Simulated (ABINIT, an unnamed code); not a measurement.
# HgS (Cinnabar): G0W0 with ABINIT, start to end, part 3 of 3

Wanted: ground state, empty states, screening and self-energy for HgS (Cinnabar).

ABINIT 10.8.3; PBE and many-body steps on it, plane waves. Known limits of the many-body steps: not at the basis limit; no spin-orbit coupling; coarse k mesh.

So far. Step 4 (Empty states on the mesh, 3×3×2 mesh, 243 bands): On this mesh the gap is 1.441 eV. Step 5 (Screening, 3×3×2 mesh, 235 bands, screening to 119.7 eV): Local fields lower ε∞ by 14 %. On a Γ-centred mesh this coarse the value itself is usually too large, while a short band sum pulls it down.

## Step 6: Self-energy, 3×3×2 mesh, 235 bands, screening to 119.7 eV

The self-energy is evaluated for the states that the input lists, and the levels follow from it, in one-shot runs by the linearised quasiparticle equation.

This step: G0W0 on PBE, plane waves, norm-conserving pseudopotentials.

Input file run.abi:

```
acell 3*1.0 Angstrom
rprim 
  4.145000000008 -0.000000000002 0.000000000000
  -2.072500000002 3.589675298694 0.000000000000
  0.000000000000 0.000000000000 9.496000000000
ntypat 2
znucl 80 16
natom 6
typat 1 1 1 2 2 2
xred 
  0.719800000000 0.000000000000 0.666666666667
  0.000000000000 0.719800000000 0.333333333333
  0.280200000000 0.280200000000 -0.000000000000
  0.488900000000 0.000000000000 0.166666666667
  0.000000000000 0.488900000000 0.833333333333
  0.511100000000 0.511100000000 0.500000000000
pp_dirpath "pseudos"
pseudos "Hg.upf, S.upf"
ecut 29
ngkpt 3 3 2
nshiftk 1
shiftk 0 0 0
kptopt 1
chksymbreak 0
istwfk *1
occopt 1
irdwfk 1
optdriver 4
nband 235
gwcalctyp 0
ecutsigx 29
symsigma 1
nkptgw 1
kptgw 
  0.0000000000 0.0000000000 0.0000000000
bdgw 
  38 42
ecuteps 4.4
irdscr 1
ppmodel 1
indata_prefix "in"
outdata_prefix "out"
tmpdata_prefix "tmp"
```

Launch:

```
$ OMP_NUM_THREADS=1 mpirun -n 16 abinit run.abi > log
```

Numbers of over 12 decimals in the logs are rounded to 6 here.

The log of the run:

```text
.Version 10.8.3 of ABINIT. v10.8.2 released Aug 2026.

 Symmetries : space group P3_2 2 1 (#154); Bravais hP (primitive hexag.)
[... echo of the input left out ...]
== DATASET  1 ==================================================================
-   mpi_nproc: 16, omp_nthreads: 1 (-1 if OMP is not activated)

--- !DatasetInfo
iteration_state: {dtset: 1, }
dimensions: {natom: 6, nkpt: 6, mband: 235, nsppol: 1, nspinor: 1, nspden: 1, mpw: 7195, }
cutoff_energies: {ecut:  29.0, pawecutdg:  -1.0, }
electrons: {nelect:   7.80000000E+01, charge:   0.00000000E+00, occopt:   1.00000000E+00, tsmear:   1.00000000E-02, }

 SIGMA: Calculation of the GW corrections

 Based on a program developped by R.W. Godby, V. Olevano, G. Onida, and L. Reining.
 Incorporated in ABINIT by V. Olevano, G.-M. Rignanese, and M. Torrent.
.Using double precision arithmetic ; gwpc =  8

[... cell and pseudopotentials left out ...]
--------------------------------------------------------------------------------

 ==== K-mesh for the wavefunctions ====
 Number of points in the irreducible wedge :     6
[... list of points left out ...]
 Together with  6 symmetry operations and time-reversal symmetry
 yields    18 points in the full Brillouin Zone.

 ==== Q-mesh for screening function ====
 Number of points in the irreducible wedge :     6
[... list of points left out ...]
 Together with  6 symmetry operations and time-reversal symmetry
 yields    18 points in the full Brillouin Zone.

 vcoul_init : cutoff-mode = AUXILIARY_FUNCTION
 q-points for optical limit:   1
     1)      0.000010    0.000020    0.000030
 setmesh: FFT mesh size selected  =    36x   36x   90
          total number of points  =       116640

 Number of electrons calculated from density =   78.0000; Expected =   78.0000
 average of density, n =  0.081805
 r_s =    1.4290
 omega_plasma =   27.5895 [eV]

 === KS Band Gaps ===
  >>>> For spin  1
   Minimum direct gap =   1.4408 [eV], located at k-point      :   0.0000  0.0000  0.0000
   Fundamental gap    =   1.4408 [eV], Top of valence bands at :   0.0000  0.0000  0.0000
                                       Bottom of conduction at :   0.0000  0.0000  0.0000
 SIGMA fundamental parameters:
 PLASMON POLE MODEL  1
 number of plane-waves for SigmaX                 7195
 number of plane-waves for SigmaC and W            425
 number of plane-waves for wavefunctions          7195
 number of bands                                   235
 number of independent spin polarizations            1
 number of spinorial components                      1
 number of k-points in IBZ                           6
 number of q-points in IBZ                           6
 number of symmetry operations                       6
 number of k-points in BZ                           18
 number of q-points in BZ                           18
 number of frequencies for dSigma/dE                 9
 frequency step for dSigma/dE [eV]                0.25
 number of omega for Sigma on real axis              0
 max omega for Sigma on real axis  [eV]           0.00
 zcut for avoiding poles [eV]                     0.10

 EPSILON^-1 parameters (SCR file):
 dimension of the eps^-1 matrix on file            425
 dimension of the eps^-1 matrix used               425
 number of plane-waves for wavefunctions          7195
 number of bands                                   235
 number of q-points in IBZ                           6
 number of frequencies                               2
 number of real frequencies                          1
 number of imag frequencies                          1

 matrix elements of self-energy operator (all in [eV])

 Perturbative Calculation

--- !SelfEnergy_ee
iteration_state: {dtset: 1, }
kpoint     : [   0.000,    0.000,    0.000, ]
spin       : 1
KS_gap     :    1.441
QP_gap     :    2.302
Delta_QP_KS:    0.861
data: !SigmaeeData |
     Band     E0 <VxcDFT>   SigX SigC(E0)      Z dSigC/dE  Sig(E)    E-E0       E
       38   5.528 -14.925 -17.528   2.230   0.790  -0.266 -15.219  -0.294   5.235
       39   5.528 -14.925 -17.528   2.230   0.790  -0.266 -15.219  -0.294   5.235
       40   6.969 -14.971 -11.802  -2.465   0.806  -0.240 -14.403   0.568   7.537
       41   8.914 -11.785  -7.668  -3.553   0.818  -0.222 -11.323   0.462   9.376
       42   8.914 -11.785  -7.668  -3.553   0.818  -0.222 -11.323   0.462   9.376

== END DATASET(S) ==============================================================
================================================================================

 -outvars: echo values of variables after computation  --------
           etotal      0.0000000000E+00
            nband         235
             nkpt           6
          spgroup         154
 [... the other variables as echoed above ...]

 Calculation completed.
```

Numbers from this step:

| Quantity | Value |
| --- | --- |
| G0W0 gap on the points computed | 2.302 eV |
| starting gap on the mesh | 1.441 eV |
| k of the valence top | 0, 0, 0 |
| k of the conduction bottom | 0, 0, 0 |
| Z at the valence top | 0.79 |
| Z at the conduction bottom | 0.806 |
| least direct G0W0 gap on the computed points | 2.302 eV |

The gap on the mesh goes from 1.44 eV to 2.30 eV, a correction of +0.86 eV.

Limits: finite bands, cutoff and mesh; no spin-orbit coupling; coarse k mesh. v1 is the top filled band, c1 the lowest empty one. Levels before and after the correction, in eV, zero at the valence-band top of each column:

```csv
,conduction bottom,valence top
Kohn-Sham,1.44,0.00
G0W0,2.30,0.00
```

```
             level  energy (eV)
Kohn-Sham  Γ v2-v1        0.000
Kohn-Sham     Γ c1        1.441
Kohn-Sham  Γ c2-c3        3.386
     G0W0  Γ v2-v1        0.000
     G0W0     Γ c1        2.302
     G0W0  Γ c2-c3        4.141
```

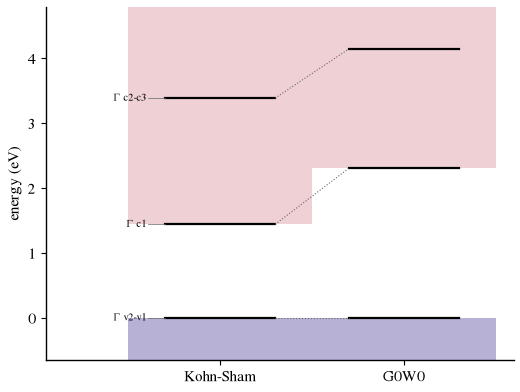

Levels before and after the correction. Shaded: valence and conduction bands.

## Step 8: What came out

| Item | Value |
| --- | --- |
| PBE gap | 1.41 eV, indirect (only 34 meV under the direct gap) |
| G0W0 gap on the mesh | 2.30 eV |
| G0W0 gap over the zone (rigid shift) | 2.27 eV |
| GW settings | 3×3×2 mesh, 235 bands, screening to 119.7 eV, Godby-Needs plasmon pole |
| known limits | not at the basis limit; no spin-orbit coupling; coarse k mesh |

In words: G0W0 moves the gap on the mesh from 1.44 eV to 2.30 eV (+0.86 eV), with Z of 0.79 and 0.81 at the edges. The mesh misses the band edges by 0.03 eV in all; a rigid shift gives 2.27 eV for the zone. Local fields lower the RPA ε∞ on this mesh from 9.90 to 8.53; a Γ-centred mesh this coarse tends to raise both, most where the direct gap is narrow, while a short band sum lowers them. Only 1 of the mesh's irreducible points was corrected, so a valley elsewhere could overtake. Bands and cutoff are finite, so the gap is not at the basis limit. The miss can reach some tenths of an eV and take either sign; the mesh is an error of its own. In the G0W0 run levels were corrected at 1 k point alone, so a gap called «on the mesh» is the least over those, and an edge elsewhere would be missed. The 3×3×2 mesh is coarse for this cell, which bears on the long-range parts of exchange and screening. The many-body steps are scalar-relativistic: spin-orbit coupling is not in them.

[Paths, hosts, dates, memory and timing lines, banners, echoed tables and standing remarks are left out of the program output.]

[Logs are printed without paths, hosts, clocks, repeated set-up lines and the standing remarks that a program may print on its own settings, such as how far it seeks lower states.]

[Runs of the session that timed out or met a known fault of the program may be left out.]

[Hosts, paths, dates, database ids (printed as entryN), source tags and the programs' standing remarks are cut or masked in the printed files.]

[G0W0 gaps are taken among the corrected bands and points alone; a level outside them can change the order at an edge.]

[Where the unnamed code stands beside ABINIT at settings called matched, ABINIT's density can come from a denser mesh and the files from another edition; pairs whose starting gaps differed by over 0.03 eV were left out, so agreement reads better than it is.]
